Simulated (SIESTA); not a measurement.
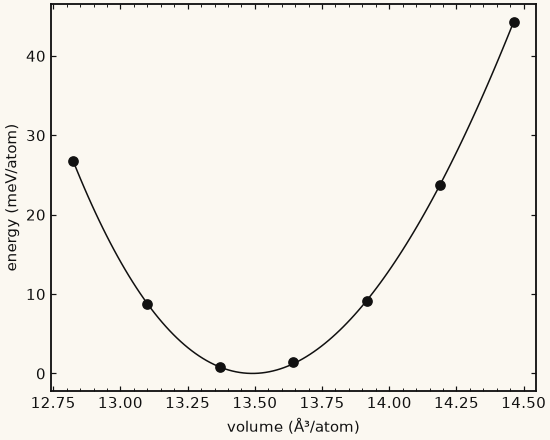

The picture above shows the energy against volume for CuPt, space group R-3m (No. 166).

Structure:
```
CELL_PARAMETERS angstrom
1.36230 0.78652 4.24445
-1.36230 0.78652 4.24445
0.00000 -1.57305 4.24445
ATOMIC_POSITIONS crystal
Pt 0.50000 0.50000 0.50000
Cu 0.00000 0.00000 0.00000
```

Method: DFT in numerical atomic orbitals with pseudopotentials, no spin polarisation; energies at scaled volumes of the given cell, shape and fractions fixed, counted from the fit's minimum, third-order Birch-Murnaghan fit (SIESTA 5.4.2). Level: PBEsol.

- k mesh: 11×11×11
- occupations: Fermi–Dirac
- smearing width: 0.05 eV
- potentials: PseudoDojo 0.4 standard, converted to PSML, two zetas on semicore shells
- program settings: basis DZP, mesh cutoff 800 Ry

This calculation gives: equilibrium volume 13.49 Å³/atom and bulk modulus 234 GPa.

Now Pt is replaced by Pd on all its sites, which gives CuPd in the same structure. How do these quantities change?

The equilibrium volume falls from 13.49 to 13.15 Å³/atom (−2.5 %) and the bulk modulus falls from 234 to 189 GPa (−19 %).

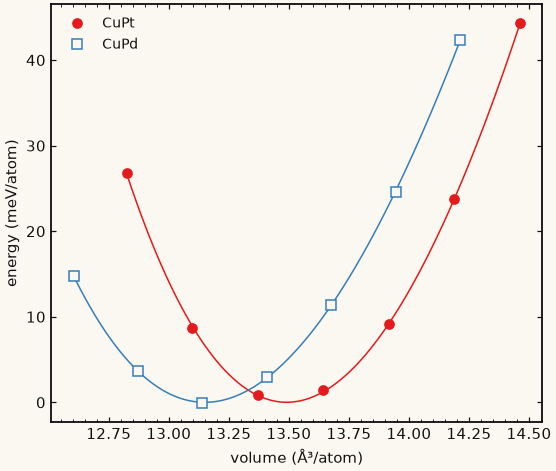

The two results together.

For CuPt, limits of the calculation: mulliken charges of long orbitals; short basis over semicore shells; spin-orbit coupling left out, heavy elements; shape and atomic fractions are frozen while scaling, which makes layered, chain and framework solids too stiff.

For CuPd, limits of the calculation: mulliken charges of long orbitals; short basis over semicore shells; shape and atomic fractions are frozen while scaling, which makes layered, chain and framework solids too stiff.

V0 and the bulk modulus come from third-order Birch–Murnaghan fits.

Of two timed runs behind this (PBEsol equation of state; inputs of 2 atoms), the shorter took 16 min of wall time and the longer 53 min, on one thread of Arm Neoverse N1 or Intel Xeon 6975P-C (Granite Rapids). The hosts were shared with other jobs.
